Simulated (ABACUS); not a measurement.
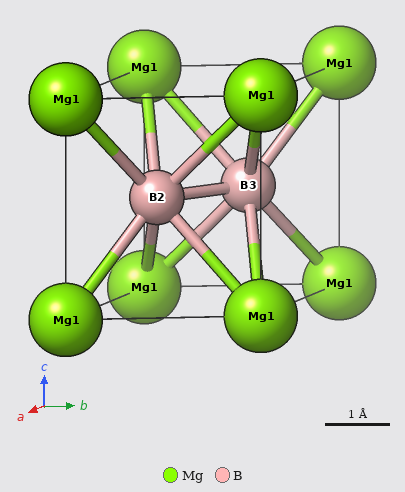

*The structure as given in the input (ball-and-stick view of the cell of the calculation, seen slightly off an axis; atoms are numbered from 1 in the order of the input).*

Near neighbours in the crystal (not all of them lie inside the picture): Mg has 12 B at 2.51 Å; B has 3 B at 1.78 Å and 6 Mg at 2.51 Å.

## Run report: MgB$_{2}$, band-structure run

System: MgB$_{2}$ (P6/mmm, 3 atoms in the cell).
Method: Kohn-Sham DFT of a periodic cell, r2SCAN, SG15 ONCV 1.2 PBE, no spin polarisation (ABACUS 3.10.1).

The structure derives from an entry of the Crystallography Open Database. It belongs to a series of runs on one base structure; here: bands on the converged density.

**Input file**
```
INPUT_PARAMETERS
suffix              MgB2
calculation         nscf
basis_type          lcao
pseudo_dir          ./
orbital_dir         ./
symmetry            -1
dft_functional      MGGA_X_R2SCAN+MGGA_C_R2SCAN
ecutwfc             100.0
pseudo_rcut         7
nspin               1
nbands              18
ks_solver           genelpa
smearing_method     fd
smearing_sigma      0.00367493
scf_thr             1e-07
scf_nmax            100
mixing_type         broyden
mixing_beta         0.7
mixing_tau          1
init_chg            file
out_band            1
```

**File STRU**
```
ATOMIC_SPECIES
Mg 24.3050 Mg_ONCV_PBE-1.2.upf
B 10.8100 B_ONCV_PBE-1.2.upf

NUMERICAL_ORBITAL
Mg_confined-atom_8au_3s2p1d.orb
B_confined-atom_7au_2s2p1d.orb

LATTICE_CONSTANT
5.8298050945

LATTICE_VECTORS
1.0000000000 0.0000000000 0.0000000000
-0.5000000000 0.8660254038 0.0000000000
0.0000000000 0.0000000000 1.1419773096

ATOMIC_POSITIONS
Cartesian

Mg
0.0
1
0.0000000000 0.0000000000 0.0000000000 1 1 1

B
0.0
2
0.5000000000 0.2886751346 0.5709886548 1 1 1
0.0000000000 0.5773502692 0.5709886548 1 1 1
```

**File KPT**
```
K_POINTS
12
Line
0.00000000 0.00000000 0.00000000 10 // G
0.50000000 0.00000000 0.00000000 10 // M
0.33333333 0.33333333 0.00000000 10 // K
0.00000000 0.00000000 0.00000000 10 // G
0.00000000 0.00000000 0.50000000 10 // A
0.50000000 0.00000000 0.50000000 10 // L
0.33333333 0.33333333 0.50000000 10 // H
0.00000000 0.00000000 0.50000000 1 // A
0.50000000 0.00000000 0.50000000 10 // L
0.50000000 0.00000000 0.00000000 1 // M
0.33333333 0.33333333 0.00000000 10 // K
0.33333333 0.33333333 0.50000000 1 // H
```

Hardware: 4 threads of Intel Xeon Gold (Sapphire Rapids), 32 GiB of memory available, shared host.

Launched with:
```bash
OMP_NUM_THREADS=1 mpirun -np 4 abacus > log
```

**The program's output**
```
ABACUS v3.10.1

               Atomic-orbital Based Ab-initio Computation at UStc

 ------------------------------------------------------------------------------------

 READING GENERAL INFORMATION
                           global_out_dir = OUT.MgB2/
                           global_in_card = INPUT
                               pseudo_dir = ./
                              orbital_dir = ./
                                    DSIZE = 4
                                    GSIZE = 1

 READING UNITCELL INFORMATION
                                    ntype = 2
                  lattice constant (Bohr) = 5.82981
              lattice constant (Angstrom) = 3.085

 READING ATOM TYPE 1
                               atom label = Mg
                      L=0, number of zeta = 3
                      L=1, number of zeta = 2
                      L=2, number of zeta = 1
             number of atom for this type = 1

 READING ATOM TYPE 2
                               atom label = B
                      L=0, number of zeta = 2
                      L=1, number of zeta = 2
                      L=2, number of zeta = 1
             number of atom for this type = 2

                        TOTAL ATOM NUMBER = 3
CARTESIAN COORDINATES ( UNIT =       5.829805094500 Bohr ).
    atom                   x                   y                   z     mag                  vx                  vy                  vz
tauc_Mg1            0.0000000000        0.0000000000        0.0000000000  0.0000        0.0000000000        0.0000000000        0.0000000000
tauc_B1            0.5000000000        0.2886751346        0.5709886548  0.0000        0.0000000000        0.0000000000        0.0000000000
tauc_B2            0.0000000000        0.5773502692        0.5709886548  0.0000        0.0000000000        0.0000000000        0.0000000000

                          Volume (Bohr^3) = 195.952
                             Volume (A^3) = 29.0371

 Lattice vectors: (Cartesian coordinate: in unit of a_0)
                   +1                  +0                  +0
                 -0.5           +0.866025                  +0
                   +0                  +0            +1.14198
 Reciprocal vectors: (Cartesian coordinate: in unit of 2 pi/a_0)
                   +1            +0.57735                  -0
                   -0             +1.1547                  -0
                   +0                  -0           +0.875674
 The esolver type has been set to : ksdft_lcao

                PAO radial cut off (Bohr) = 7

 Read in pseudopotential file is Mg_ONCV_PBE-1.2.upf
                     pseudopotential type = NC
          exchange-correlation functional = PBE
                 nonlocal core correction = 0
                        valence electrons = 10
                                     lmax = 1
                           number of zeta = 0
                     number of projectors = 4
                           L of projector = 0
                           L of projector = 0
                           L of projector = 1
                           L of projector = 1
 XC functional updated to : MGGA_X_R2SCAN+MGGA_C_R2SCAN
          exchange-correlation functional = MGGA_X_R2SCAN+MGGA_C_R2SCAN
                PAO radial cut off (Bohr) = 7

 Read in pseudopotential file is B_ONCV_PBE-1.2.upf
                     pseudopotential type = NC
          exchange-correlation functional = PBE
                 nonlocal core correction = 0
                        valence electrons = 3
                                     lmax = 1
                           number of zeta = 0
                     number of projectors = 4
                           L of projector = 0
                           L of projector = 0
                           L of projector = 1
                           L of projector = 1
 XC functional updated to : MGGA_X_R2SCAN+MGGA_C_R2SCAN
          exchange-correlation functional = MGGA_X_R2SCAN+MGGA_C_R2SCAN
     initial pseudo atomic orbital number = 0

 SETUP THE ELECTRONS NUMBER
            electron number of element Mg = 10
      total electron number of element Mg = 10
             electron number of element B = 3
       total electron number of element B = 6
            AUTOSET number of electrons:  = 16
                           occupied bands = 8
                                   NLOCAL = 40
                                   NBANDS = 18
                                   NBANDS = 18
                                   NLOCAL = 40

%%%%%%%%%%%%%%%%%%%%%%%%%%%%%%%%%%%%%%%%%%%%%%%%%%%%%%%%%%%%%%%%%%%%%%%%%%%%%%%%%%%%%%%%%%%%%%%%%%%%%%%%%%
 Warning: the number of valence electrons in pseudopotential > 2 for Mg: [Ne] 3s2
 Pseudopotentials with additional electrons can yield (more) accurate outcomes, but may be less efficient.
 If you're confident that your chosen pseudopotential is appropriate, you can safely ignore this warning.
%%%%%%%%%%%%%%%%%%%%%%%%%%%%%%%%%%%%%%%%%%%%%%%%%%%%%%%%%%%%%%%%%%%%%%%%%%%%%%%%%%%%%%%%%%%%%%%%%%%%%%%%%%

 SETUP THE PLANE WAVE BASIS
 energy cutoff for charge/potential (unit:Ry) = 400
            fft grid for charge/potential = [ 40, 40, 45 ]
                        fft grid division = [ 5, 5, 3 ]
        big fft grid for charge/potential = [ 8, 8, 15 ]
                                     nbxx = 256
                                     nrxx = 19200

 SETUP PLANE WAVES FOR CHARGE/POTENTIAL
                    number of plane waves = 26497
                         number of sticks = 931

 PARALLEL PW FOR CHARGE/POTENTIAL
     PROC   COLUMNS(POT)             PW
        1            233           6625
        2            232           6624
        3            233           6625
        4            233           6623
 --------------- sum -------------------
        4            931          26497
                            number of |g| = 1202
                                  max |g| = 344.055
                                  min |g| = 1.33333

----------- Double Check Mixing Parameters Begin ------------
mixing_type: broyden
mixing_beta: 0.7
mixing_gg0: 1
mixing_gg0_min: 0.1
mixing_ndim: 8
----------- Double Check Mixing Parameters End ------------

 SETUP K-POINTS
                                    nspin = 1
                                   nkstot = 93
K-POINTS DIRECT COORDINATES
 KPOINTS    DIRECT_X    DIRECT_Y    DIRECT_Z  WEIGHT
       1  0.00000000  0.00000000  0.00000000  1.0000
       2  0.05000000  0.00000000  0.00000000  1.0000
       3  0.10000000  0.00000000  0.00000000  1.0000
       4  0.15000000  0.00000000  0.00000000  1.0000
       5  0.20000000  0.00000000  0.00000000  1.0000
       6  0.25000000  0.00000000  0.00000000  1.0000
       7  0.30000000  0.00000000  0.00000000  1.0000
       8  0.35000000  0.00000000  0.00000000  1.0000
       9  0.40000000  0.00000000  0.00000000  1.0000
      10  0.45000000  0.00000000  0.00000000  1.0000
      11  0.50000000  0.00000000  0.00000000  1.0000
      12  0.48333333  0.03333333  0.00000000  1.0000
      13  0.46666667  0.06666667  0.00000000  1.0000
      14  0.45000000  0.10000000  0.00000000  1.0000
      15  0.43333333  0.13333333  0.00000000  1.0000
      16  0.41666666  0.16666666  0.00000000  1.0000
      17  0.40000000  0.20000000  0.00000000  1.0000
      18  0.38333333  0.23333333  0.00000000  1.0000
      19  0.36666666  0.26666666  0.00000000  1.0000
      20  0.35000000  0.30000000  0.00000000  1.0000
      21  0.33333333  0.33333333  0.00000000  1.0000
      22  0.30000000  0.30000000  0.00000000  1.0000
      23  0.26666666  0.26666666  0.00000000  1.0000
      24  0.23333333  0.23333333  0.00000000  1.0000
      25  0.20000000  0.20000000  0.00000000  1.0000
      26  0.16666666  0.16666666  0.00000000  1.0000
      27  0.13333333  0.13333333  0.00000000  1.0000
      28  0.10000000  0.10000000  0.00000000  1.0000
      29  0.06666667  0.06666667  0.00000000  1.0000
      30  0.03333333  0.03333333  0.00000000  1.0000
[... 63 further k points ...]

           k-point number in this process = 93
       minimum distributed K point number = 93

[... K-POINTS CARTESIAN COORDINATES: 93 rows ...]

[... K-POINTS DIRECT COORDINATES: 93 rows ...]

 SETUP PLANE WAVES FOR WAVE FUNCTIONS
     energy cutoff for wavefunc (unit:Ry) = 100
              fft grid for wave functions = [ 40, 40, 45 ]
                    number of plane waves = 4193
                         number of sticks = 283

 PARALLEL PW FOR WAVE FUNCTIONS
     PROC   COLUMNS(POT)             PW
        1             71           1049
        2             70           1048
        3             70           1048
        4             72           1048
 --------------- sum -------------------
        4            283           4193

 SET NONLOCAL PSEUDOPOTENTIAL PROJECTORS
 SET NONLOCAL PSEUDOPOTENTIAL PROJECTORS
 max number of nonlocal projetors among all species is 4

 -------------------------------------------
 NONSELF-CONSISTENT
 -------------------------------------------

 SETUP SEARCHING RADIUS FOR PROGRAM TO SEARCH ADJACENT ATOMS
                  longest orb rcut (Bohr) = 8
   longest nonlocal projector rcut (Bohr) = 2.54
                     search radius (Bohr) = 21.1
              searching radius is (Bohr)) = 21.1
         searching radius unit is (Bohr)) = 5.83
                         PeriodicBoundary = 1
                        Radius(unit:lat0) = 3.62
                                   glayer = [ 6, 6, 5 ]
                             glayer_minus = [ 5, 5, 4 ]

Find the coordinate range of the input atom(unit:lat0).
                                  min_tau = [ -7.5, -4.33, -4.57 ]
                                  max_tau = [ 8, 4.91, 5.14 ]
                                BoxNumber = [ 11, 11, 9 ]

 SETUP EXTENDED REAL SPACE GRID FOR GRID INTEGRATION
                          real space grid = [ 40, 40, 45 ]
                 big cell numbers in grid = [ 8, 8, 15 ]
             meshcell numbers in big cell = [ 5, 5, 3 ]
                        extended fft grid = [ 13, 13, 19 ]
                dimension of extened grid = [ 35, 35, 54 ]
                            UnitCellTotal = 125
              Atom number in sub-FFT-grid = 3
    Local orbitals number in sub-FFT-grid = 40
                                ParaV.nnr = 56464
                                 init_chg = file
 try to read charge from file
 Read in the charge density: OUT.MgB2//MgB2-CHARGE-DENSITY.restart
 try to read kinetic energy density from file
 Read in the kinetic energy density: OUT.MgB2//MgB2-TAU-DENSITY.restart

 LCAO ALGORITHM --------------- ION=   1  ELEC=   1--------------------------------
[... levels at 93 k points of this process ...]

 Density error is 0.00000000000
----------------------------------------------------------
     Energy           Rydberg                 eV
----------------------------------------------------------
 E_KohnSham     -120.0125295128      -1632.8542327670
 E_KS(sigma->0) -120.0120698623      -1632.8479789020
 E_Harris       -120.0125295128      -1632.8542327670
 E_band         -22.3477904180       -304.0572873949
 E_one_elec     -58.1763433868       -791.5297588655
 E_Hartree      30.4657713085        414.5080837608
 E_xc           -18.4451141177       -250.9586522608
 E_Ewald        -73.8559240159       -1004.8613976715
 E_entropy(-TS) -0.0009193009        -0.0125077300
 E_descf        0.0000000000         0.0000000000
 E_exx          0.0000000000         0.0000000000
 E_Fermi        0.7530578519         10.2458777093
----------------------------------------------------------

 charge density convergence is achieved
 final etot is -1632.8542328 eV
 EFERMI = 10.245877709 eV

 STATE ENERGY(eV) AND OCCUPATIONS    NSPIN == 1
 1/93 kpoint (Cartesian) = 0.0000 0.0000 0.0000 (830 pws)
       1       -68.8934      0.0215054
       2       -33.7853      0.0215054
       3       -33.7853      0.0215054
       4       -33.7427      0.0215054
       5       -3.58376      0.0215054
       6        6.58409      0.0215054
       7        10.0831      0.0207066
       8        10.0831      0.0207066
       9        11.7412    2.21001e-15
      10        16.3874    9.73434e-56
      11        16.3874    9.73434e-56
      12        18.1150    9.60208e-71
      13        20.5570        0.00000
      14        24.8217        0.00000
      15        28.0352        0.00000
      16        28.0352        0.00000
      17        30.8541        0.00000
      18        30.8541        0.00000

 2/93 kpoint (Cartesian) = 0.050000 0.028868 0.0000 (827 pws)
       1       -68.8933      0.0215054
       2       -33.7863      0.0215054
       3       -33.7856      0.0215054
       4       -33.7425      0.0215054
       5       -3.53844      0.0215054
       6        6.63013      0.0215054
       7        9.82798      0.0215003
       8        9.96824      0.0214223
       9        11.7768    1.08462e-15
      10        16.3775    1.18563e-55
      11        16.5968    1.47603e-57
      12        18.2287    9.87988e-72
      13        20.3795        0.00000
      14        25.0460        0.00000
      15        27.8018        0.00000
      16        27.9379        0.00000
      17        29.5473        0.00000
      18        29.8839        0.00000

 3/93 kpoint (Cartesian) = 0.10000 0.057735 0.0000 (823 pws)
       1       -68.8931      0.0215054
       2       -33.7891      0.0215054
       3       -33.7862      0.0215054
       4       -33.7421      0.0215054
       5       -3.40233      0.0215054
       6        6.76784      0.0215054
       7        9.14782      0.0215054
       8        9.66589      0.0215052
       9        11.8889    1.15181e-16
      10        16.2622    1.18997e-54
      11        17.1829    1.19695e-62
      12        18.5933    6.72195e-75
      13        19.8745    5.00645e-86
      14        25.6659        0.00000
      15        27.2882        0.00000
      16        27.6987        0.00000
      17        28.1585        0.00000
      18        28.8296        0.00000

 4/93 kpoint (Cartesian) = 0.15000 0.086603 0.0000 (832 pws)
       1       -68.8927      0.0215054
       2       -33.7934      0.0215054
       3       -33.7873      0.0215054
       4       -33.7414      0.0215054
       5       -3.17507      0.0215054
       6        6.99574      0.0215054
       7        8.20789      0.0215054
       8        9.26179      0.0215054
       9        12.0854    2.26283e-18
      10        16.0111    1.80530e-52
      11        18.0596    2.90909e-70
      12        19.1108    2.15271e-79
      13        19.1191    1.82197e-79
      14        26.2451        0.00000
      15        26.9997        0.00000
      16        27.0956        0.00000
      17        27.3812        0.00000
      18        27.9079        0.00000

 5/93 kpoint (Cartesian) = 0.20000 0.11547 0.0000 (839 pws)
       1       -68.8923      0.0215054
       2       -33.7988      0.0215054
       3       -33.7886      0.0215054
       4       -33.7406      0.0215054
       5       -2.85695      0.0215054
       6        7.14131      0.0215054
       7        7.31030      0.0215054
       8        8.82954      0.0215054
       9        12.3690    7.79174e-21
      10        15.7039    8.41531e-50
      11        18.1712    3.12117e-71
      12        19.1480    1.02316e-79
      13        19.5986    1.24709e-83
      14        25.9043        0.00000
      15        26.0554        0.00000
      16        27.0025        0.00000
      17        27.1187        0.00000
      18        28.1837        0.00000

 6/93 kpoint (Cartesian) = 0.25000 0.14434 0.0000 (841 pws)
       1       -68.8918      0.0215054
       2       -33.8049      0.0215054
       3       -33.7900      0.0215054
       4       -33.7396      0.0215054
       5       -2.44953      0.0215054
       6        6.03102      0.0215054
       7        7.70483      0.0215054
       8        8.41719      0.0215054
       9        12.7279    5.93740e-24
      10        15.4085    3.09378e-47
      11        17.1324    3.28976e-62
      12        19.8233    1.39268e-85
      13        20.3819        0.00000
      14        25.3105        0.00000
      15        25.6540        0.00000
      16        26.4581        0.00000
      17        26.5895        0.00000
      18        29.4878        0.00000

[... levels at 87 further k points ...]

 --------------------------------------------
 !FINAL_ETOT_IS -1632.854232767014 eV
 --------------------------------------------

 Output bands in file: OUT.MgB2/BANDS_1.dat
```

**Standard output**
```
ABACUS v3.10.1

               Atomic-orbital Based Ab-initio Computation at UStc

 dft_functional readin is: MGGA_X_R2SCAN+MGGA_C_R2SCAN
 dft_functional in pseudopot file is: PBE
 Please make sure this is what you need
 dft_functional readin is: MGGA_X_R2SCAN+MGGA_C_R2SCAN
 dft_functional in pseudopot file is: PBE
 Please make sure this is what you need

%%%%%%%%%%%%%%%%%%%%%%%%%%%%%%%%%%%%%%%%%%%%%%%%%%%%%%%%%%%%%%%%%%%%%%%%%%%%%%%%%%%%%%%%%%%%%%%%%%%%%%%%%
 Warning: the number of valence electrons in pseudopotential > 2 for Mg: [Ne] 3s2
 Pseudopotentials with additional electrons can yield (more) accurate outcomes, but may be less efficient.
 If you're confident that your chosen pseudopotential is appropriate, you can safely ignore this warning.
%%%%%%%%%%%%%%%%%%%%%%%%%%%%%%%%%%%%%%%%%%%%%%%%%%%%%%%%%%%%%%%%%%%%%%%%%%%%%%%%%%%%%%%%%%%%%%%%%%%%%%%%%

 UNIFORM GRID DIM        : 40 * 40 * 45
 UNIFORM GRID DIM(BIG)   : 8 * 8 * 15
func,idMGGA_X_R2SCAN 497
func,idMGGA_C_R2SCAN 498
 ---------------------------------------------------------
 ---------------------------------------------------------
 SPIN    KPOINTS         PROCESSORS  THREADS     NBASE
 1       93              4           4           40
 ---------------------------------------------------------
 Use Systematically Improvable Atomic bases
 ---------------------------------------------------------
 ELEMENT ORBITALS        NBASE       NATOM       XC
 Mg      3s2p1d-8au      14          1
 B       2s2p1d-7au      13          2
 ---------------------------------------------------------
 Initial plane wave basis and FFT box
 ---------------------------------------------------------
 -------------------------------------------
 NONSELF-CONSISTENT :
 -------------------------------------------
 START CHARGE      : file
 ITER       ETOT/eV          EDIFF/eV         DRHO         DKIN     TIME/s
 GE1     -1.63285423e+03   0.00000000e+00   0.0000e+00   0.0000e+00   1.15
```

**Key numbers**

| quantity | value |
| --- | --- |
| outcome | converged |
| space group (tolerance 0.01 Å) | P6/mmm (191) |
| electrons treated | 16 |
| Fermi energy of the self-consistent step | 9.568 eV |
| wall time | 1.6 s (CPU time 5.8 s) |
| peak memory | 0.4 GiB |

**Notes**

Points of doubt noted for this run: home made orbitals.
